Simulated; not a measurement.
V2CoO6, space group C2/m: site moment.

Computed with an electronic-structure code: PBEsol with U = 3.2 eV on V d and U = 3.5 eV on Co d; plane-wave spin-polarised DFT, collinear, default PAW files, self-consistent single point. Settings: cutoff 420 eV, 8×8×6 k-mesh, Fermi-Dirac occupations, smearing width 0.05 eV, search for lower states off, initial order ferri ++-, supercell matrix ([1, 0, 0], [0, 1, 0], [0, 0, 1]), start orbitals matrices of the lowest run so far, PAW set soft 2, starting moments 2 2 -3 0 0 0 0 0 0 μB. The run is spin-polarised, with a total moment of -3.00 μB a cell. Functional: PBEsol with U = 3.2 eV on V d and U = 3.5 eV on Co d. The state is ferromagnetic and need not be the lowest. The cell is a computed entry of a database, at its computed volume; whether it is the phase that this substance takes at low temperature was not checked, so the results belong to this structure alone. The program's own search for lower states was off in the run that this rests on.

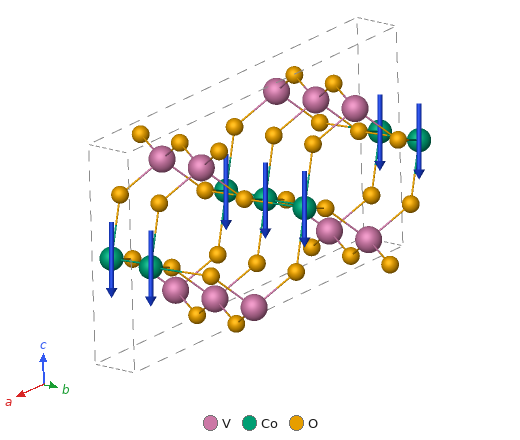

Site moment as arrows, the longest 2.46 μB. Up and down stand for the sign. Arrows give size and sign along the axis of quantisation, drawn up and down the page. 1×2×1 conventional cells are drawn. Some periodic images of atoms are drawn too.

Q: What are the main numbers here, and why do they look so?

Of the site moment by atom, the largest in size is -2.46 μB, on Co3. The site moments add up to -2.68 μB, near the cell's -3.00 μB; the rest lies between the atoms. Symmetry leaves 5 kinds of site among the 9 atoms, and equivalent atoms carry values of equal size.

Site moment by atom:

```csv
atom,site moment (μB)
V1,-0.07
V2,-0.07
Co3,-2.46
O4,0.00
O5,-0.02
O6,-0.02
O7,0.00
O8,-0.02
O9,-0.02
```

Measured cost: 27 s on 4 threads of Arm Neoverse V2, shared host (SCF, PBEsol+U, spin-polarised, V2CoO6, 9 atoms, k-mesh 8×8×6, cutoff 420 eV).

[Logs and program files are shortened in this print: banners, set-up blocks, solver, clock and traceback lines can be left out without a mark of their own.]

[Logs are printed without paths, hosts, clocks, repeated set-up lines and the standing remarks that a program may print on its own settings, such as how far it seeks lower states.]

[Hosts, paths, dates, database ids (printed as entryN), source tags and the programs' standing remarks are cut or masked in the printed files.]

[Where a cell is said to come from a database of computed structures, the database is the Materials Project.]
